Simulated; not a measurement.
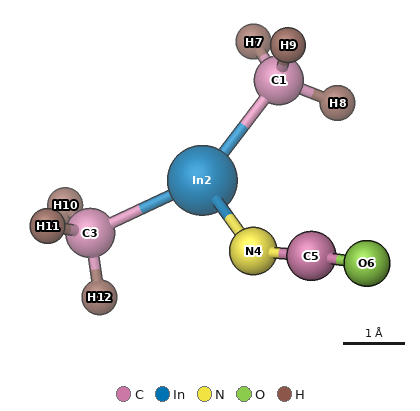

The structure as given in the input (ball-and-stick view, seen at a tilt; atoms are numbered from 1 in the order of the input). Sticks mark near contacts.

## Run report: C$_{3}$H$_{6}$InNO, molecular dynamics (part 1 of 2)

System: C$_{3}$H$_{6}$InNO, SMILES [CH3][In]([CH3])[N]=C=O.
Method: RKS BLYP/def2-SVP.

The geometry comes from this level: PBE0-D4/def2-TZVP. Figures and captions count atoms from 1; the log counts them from 0 in places.

### Output
```
Functional definition: BLYP
  name "BLYP"
  cite "Becke, Phys. Rev. A 38, 3098 (1988) doi:10.1103/PhysRevA.38.3098"
  cite "Lee, Yang & Parr, Phys. Rev. B 37, 785 (1988) doi:10.1103/PhysRevB.37.785"
  parameter beta = 0.0042
  parameter a = 0.04918
  parameter b = 0.132
  parameter c = 0.2533
  parameter d = 0.349
  exchange = b88_x(beta = beta)
  correlation = lyp_c(a = a, b = b, c = c, d = d)
1453 factors; their error is unknown
mean field evaluation 1: about -11887.1777 eV, gradient 1.0e2 eV
mean field evaluation 2: about -11825.2513 eV, gradient 1.7e2 eV
mean field evaluation 4: about -11910.9929 eV, gradient 1.5e1 eV
mean field evaluation 8: about -11911.5333 eV, gradient 1.9e-1 eV
mean field evaluation 16: about -11911.4906 eV, gradient 8.1e-4 eV
mean field -11911.49060683 eV, -437.7392059026 hartree, gradient 3.4e-5 eV, S^2 0.000000; 0 other end points of the search recorded, 0 dependent functions left out
the calculation of the forces begins
reference -11911.49097656 eV, -437.7392194900 hartree; 30, 30 occupied and 96, 96 virtual orbitals, 1453 factors
md step     0: t =     0.00 fs  T =   300.0 K  F+E_penalty+E_count = -11911.49060683 eV  E_kin = 0.387780 eV  conserved = -11911.10282683 eV  (31 SCF iters)
these checks for a lower state are left out or cut short: starts, cluster_reference, orbital_swaps, neighbouring_geometries, increment
1453 factors; their error is unknown
mean field -11911.48876657 eV, -437.7391382745 hartree, gradient 1.4e-5 eV, S^2 0.000000; 0 other end points of the search recorded, 0 dependent functions left out
the calculation of the forces begins
reference -11911.48913607 eV, -437.7391518534 hartree; 30, 30 occupied and 96, 96 virtual orbitals, 1453 factors
md step     1: t =     0.50 fs  T =   298.5 K  F+E_penalty+E_count = -11911.48876657 eV  E_kin = 0.385874 eV  conserved = -11911.10289272 eV  (33 SCF iters)
[... from here on the SCF iterations and repeated set-up lines of each step are left out, up to the last step ...]
md step     2: t =     1.00 fs  T =   285.9 K  F+E_penalty+E_count = -11911.47233167 eV  E_kin = 0.369605 eV  conserved = -11911.10272658 eV  (32 SCF iters)
md step     3: t =     1.50 fs  T =   264.0 K  F+E_penalty+E_count = -11911.44369501 eV  E_kin = 0.341285 eV  conserved = -11911.10241133 eV  (32 SCF iters)
md step     4: t =     2.00 fs  T =   236.5 K  F+E_penalty+E_count = -11911.40768560 eV  E_kin = 0.305647 eV  conserved = -11911.10204238 eV  (33 SCF iters)
md step     5: t =     2.50 fs  T =   207.6 K  F+E_penalty+E_count = -11911.37009202 eV  E_kin = 0.268406 eV  conserved = -11911.10169617 eV  (32 SCF iters)
md step     6: t =     3.00 fs  T =   181.8 K  F+E_penalty+E_count = -11911.33642449 eV  E_kin = 0.235018 eV  conserved = -11911.10142463 eV  (32 SCF iters)
md step     7: t =     3.50 fs  T =   162.3 K  F+E_penalty+E_count = -11911.31103798 eV  E_kin = 0.209806 eV  conserved = -11911.10126242 eV  (32 SCF iters)
md step     8: t =     4.00 fs  T =   151.1 K  F+E_penalty+E_count = -11911.29653998 eV  E_kin = 0.195354 eV  conserved = -11911.10123196 eV  (32 SCF iters)
md step     9: t =     4.50 fs  T =   148.6 K  F+E_penalty+E_count = -11911.29341795 eV  E_kin = 0.192142 eV  conserved = -11911.10134184 eV  (33 SCF iters)
md step    10: t =     5.00 fs  T =   153.5 K  F+E_penalty+E_count = -11911.29991584 eV  E_kin = 0.198427 eV  conserved = -11911.10157952 eV  (32 SCF iters)
md step    11: t =     5.50 fs  T =   162.8 K  F+E_penalty+E_count = -11911.31226338 eV  E_kin = 0.210481 eV  conserved = -11911.10190415 eV  (32 SCF iters)
md step    12: t =     6.00 fs  T =   172.7 K  F+E_penalty+E_count = -11911.32535865 eV  E_kin = 0.223274 eV  conserved = -11911.10224412 eV  (32 SCF iters)
md step    13: t =     6.50 fs  T =   179.2 K  F+E_penalty+E_count = -11911.33392134 eV  E_kin = 0.231620 eV  conserved = -11911.10250615 eV  (32 SCF iters)
md step    14: t =     7.00 fs  T =   179.2 K  F+E_penalty+E_count = -11911.33396127 eV  E_kin = 0.231617 eV  conserved = -11911.10259885 eV  (33 SCF iters)
md step    15: t =     7.50 fs  T =   171.8 K  F+E_penalty+E_count = -11911.32417320 eV  E_kin = 0.222010 eV  conserved = -11911.10247148 eV  (33 SCF iters)
md step    16: t =     8.00 fs  T =   158.5 K  F+E_penalty+E_count = -11911.30666222 eV  E_kin = 0.204872 eV  conserved = -11911.10215341 eV  (32 SCF iters)
md step    17: t =     8.50 fs  T =   143.2 K  F+E_penalty+E_count = -11911.28643766 eV  E_kin = 0.185094 eV  conserved = -11911.10176215 eV  (33 SCF iters)
md step    18: t =     9.00 fs  T =   130.4 K  F+E_penalty+E_count = -11911.26959046 eV  E_kin = 0.168605 eV  conserved = -11911.10145819 eV  (32 SCF iters)
md step    19: t =     9.50 fs  T =   123.8 K  F+E_penalty+E_count = -11911.26085884 eV  E_kin = 0.160027 eV  conserved = -11911.10135957 eV  (30 SCF iters)
md step    20: t =    10.00 fs  T =   124.5 K  F+E_penalty+E_count = -11911.26183757 eV  E_kin = 0.160947 eV  conserved = -11911.10147661 eV  (34 SCF iters)
md step    21: t =    10.50 fs  T =   131.3 K  F+E_penalty+E_count = -11911.27078542 eV  E_kin = 0.169718 eV  conserved = -11911.10171925 eV  (34 SCF iters)
md step    22: t =    11.00 fs  T =   141.3 K  F+E_penalty+E_count = -11911.28393852 eV  E_kin = 0.182698 eV  conserved = -11911.10196717 eV  (33 SCF iters)
md step    23: t =    11.50 fs  T =   151.6 K  F+E_penalty+E_count = -11911.29731877 eV  E_kin = 0.195990 eV  conserved = -11911.10214064 eV  (33 SCF iters)
md step    24: t =    12.00 fs  T =   159.9 K  F+E_penalty+E_count = -11911.30798815 eV  E_kin = 0.206672 eV  conserved = -11911.10222312 eV  (33 SCF iters)
md step    25: t =    12.50 fs  T =   164.9 K  F+E_penalty+E_count = -11911.31439463 eV  E_kin = 0.213173 eV  conserved = -11911.10223359 eV  (34 SCF iters)
md step    26: t =    13.00 fs  T =   166.4 K  F+E_penalty+E_count = -11911.31615925 eV  E_kin = 0.215091 eV  conserved = -11911.10219153 eV  (34 SCF iters)
md step    27: t =    13.50 fs  T =   164.7 K  F+E_penalty+E_count = -11911.31380686 eV  E_kin = 0.212944 eV  conserved = -11911.10210333 eV  (34 SCF iters)
md step    28: t =    14.00 fs  T =   160.9 K  F+E_penalty+E_count = -11911.30865266 eV  E_kin = 0.208040 eV  conserved = -11911.10197202 eV  (35 SCF iters)
md step    29: t =    14.50 fs  T =   156.6 K  F+E_penalty+E_count = -11911.30272029 eV  E_kin = 0.202389 eV  conserved = -11911.10181228 eV  (35 SCF iters)
md step    30: t =    15.00 fs  T =   153.5 K  F+E_penalty+E_count = -11911.29847649 eV  E_kin = 0.198422 eV  conserved = -11911.10165823 eV  (35 SCF iters)
md step    31: t =    15.50 fs  T =   153.5 K  F+E_penalty+E_count = -11911.29829732 eV  E_kin = 0.198475 eV  conserved = -11911.10155325 eV  (35 SCF iters)
md step    32: t =    16.00 fs  T =   157.9 K  F+E_penalty+E_count = -11911.30379737 eV  E_kin = 0.204128 eV  conserved = -11911.10153431 eV  (33 SCF iters)
md step    33: t =    16.50 fs  T =   166.8 K  F+E_penalty+E_count = -11911.31526810 eV  E_kin = 0.215662 eV  conserved = -11911.10161521 eV  (35 SCF iters)
md step    34: t =    17.00 fs  T =   179.4 K  F+E_penalty+E_count = -11911.33148128 eV  E_kin = 0.231874 eV  conserved = -11911.10177564 eV  (34 SCF iters)
md step    35: t =    17.50 fs  T =   193.7 K  F+E_penalty+E_count = -11911.35001946 eV  E_kin = 0.250403 eV  conserved = -11911.10196124 eV  (34 SCF iters)
md step    36: t =    18.00 fs  T =   207.8 K  F+E_penalty+E_count = -11911.36812166 eV  E_kin = 0.268563 eV  conserved = -11911.10209851 eV  (34 SCF iters)
md step    37: t =    18.50 fs  T =   220.0 K  F+E_penalty+E_count = -11911.38379888 eV  E_kin = 0.284425 eV  conserved = -11911.10212587 eV  (33 SCF iters)
md step    38: t =    19.00 fs  T =   230.3 K  F+E_penalty+E_count = -11911.39674270 eV  E_kin = 0.297692 eV  conserved = -11911.10203039 eV  (34 SCF iters)
md step    39: t =    19.50 fs  T =   239.7 K  F+E_penalty+E_count = -11911.40848202 eV  E_kin = 0.309834 eV  conserved = -11911.10186812 eV  (34 SCF iters)
md step    40: t =    20.00 fs  T =   250.1 K  F+E_penalty+E_count = -11911.42151635 eV  E_kin = 0.323248 eV  conserved = -11911.10174262 eV  (34 SCF iters)
md step    41: t =    20.50 fs  T =   262.9 K  F+E_penalty+E_count = -11911.43776726 eV  E_kin = 0.339767 eV  conserved = -11911.10174414 eV  (33 SCF iters)
md step    42: t =    21.00 fs  T =   278.0 K  F+E_penalty+E_count = -11911.45724665 eV  E_kin = 0.359388 eV  conserved = -11911.10188926 eV  (33 SCF iters)
md step    43: t =    21.50 fs  T =   294.0 K  F+E_penalty+E_count = -11911.47780374 eV  E_kin = 0.380025 eV  conserved = -11911.10211417 eV  (34 SCF iters)
md step    44: t =    22.00 fs  T =   308.2 K  F+E_penalty+E_count = -11911.49605556 eV  E_kin = 0.398387 eV  conserved = -11911.10232514 eV  (34 SCF iters)
md step    45: t =    22.50 fs  T =   318.2 K  F+E_penalty+E_count = -11911.50877379 eV  E_kin = 0.411304 eV  conserved = -11911.10246041 eV  (34 SCF iters)
md step    46: t =    23.00 fs  T =   322.3 K  F+E_penalty+E_count = -11911.51383773 eV  E_kin = 0.416660 eV  conserved = -11911.10250979 eV  (33 SCF iters)
md step    47: t =    23.50 fs  T =   320.0 K  F+E_penalty+E_count = -11911.51044806 eV  E_kin = 0.413632 eV  conserved = -11911.10248851 eV  (33 SCF iters)
md step    48: t =    24.00 fs  T =   311.4 K  F+E_penalty+E_count = -11911.49894619 eV  E_kin = 0.402548 eV  conserved = -11911.10240484 eV  (34 SCF iters)
md step    49: t =    24.50 fs  T =   297.7 K  F+E_penalty+E_count = -11911.48069457 eV  E_kin = 0.384768 eV  conserved = -11911.10225477 eV  (33 SCF iters)
these checks for a lower state are left out or cut short: starts, cluster_reference, orbital_swaps, neighbouring_geometries, increment
1453 factors; their error is unknown
mean field -11911.45810080 eV, -437.7380113281 hartree, gradient 1.3e-5 eV, S^2 0.000000; 0 other end points of the search recorded, 0 dependent functions left out
the calculation of the forces begins
reference -11911.45847445 eV, -437.7380250595 hartree; 30, 30 occupied and 96, 96 virtual orbitals, 1453 factors
1453 factors; their error is unknown
mean field evaluation 416: about -11911.4581 eV, gradient 1.3e-5 eV
mean field -11911.45810080 eV, -437.7380113281 hartree, gradient 1.3e-5 eV, S^2 0.000000; 1 other end points of the search recorded, 0 dependent functions left out
the calculation of the forces begins
reference -11911.45847445 eV, -437.7380250595 hartree; 30, 30 occupied and 96, 96 virtual orbitals, 1453 factors
md step    50: t =    25.00 fs  T =   280.6 K  F+E_penalty+E_count = -11911.45810080 eV  E_kin = 0.362693 eV  conserved = -11911.10204234 eV  (31 SCF iters)
```

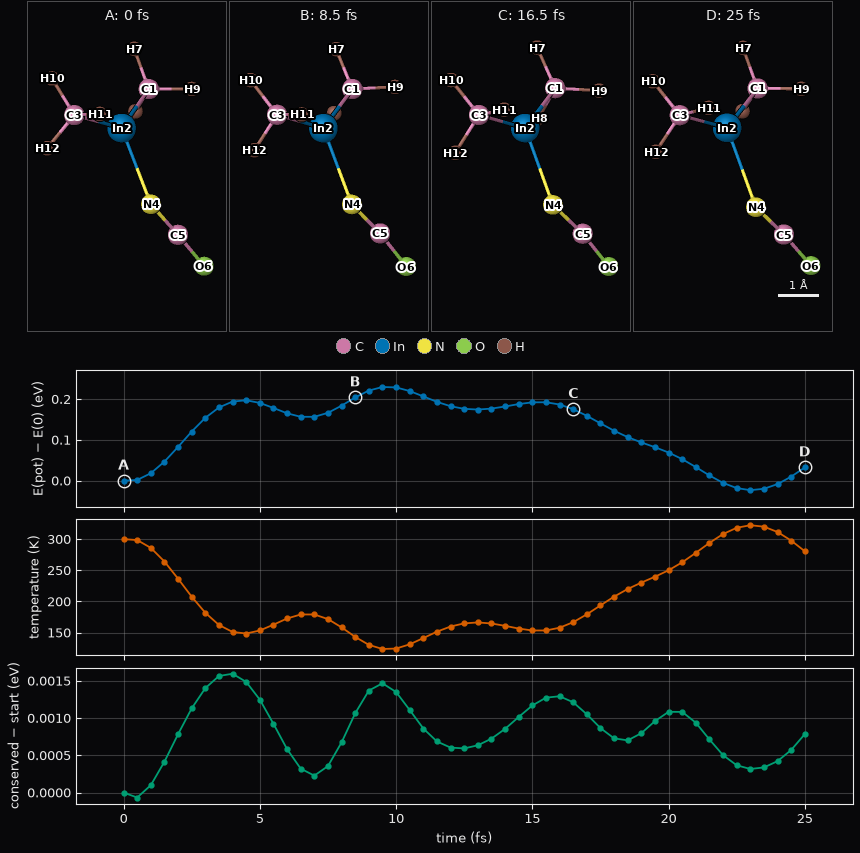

Frames of the molecular dynamics (ball-and-stick, seen at a tilt) above the curves, on which the letters mark them. The trajectory kept here has 51 frames over 25 fs. The temperature starts at 300 K, ranges from 124 to 322 K and averages 229 K over the second half. The potential energy ends 0.033 eV above its first value. The conserved quantity stays within 0.0017 eV. After an unweighted best fit of the last frame on the first, the root-mean-square displacement is 0.12 Å, and H12 has moved furthest (0.23 Å).

Time and hardware: the run behind this (12 atoms in its input) took 69 s (wall time) on 4 threads of Arm Neoverse V2. Launch command: `dft run in.yaml --threads 4 --pin off --events-out ev --progress --plain --max-ram 10444MiB`. The host was shared, so the time is rough. The program was a development build.
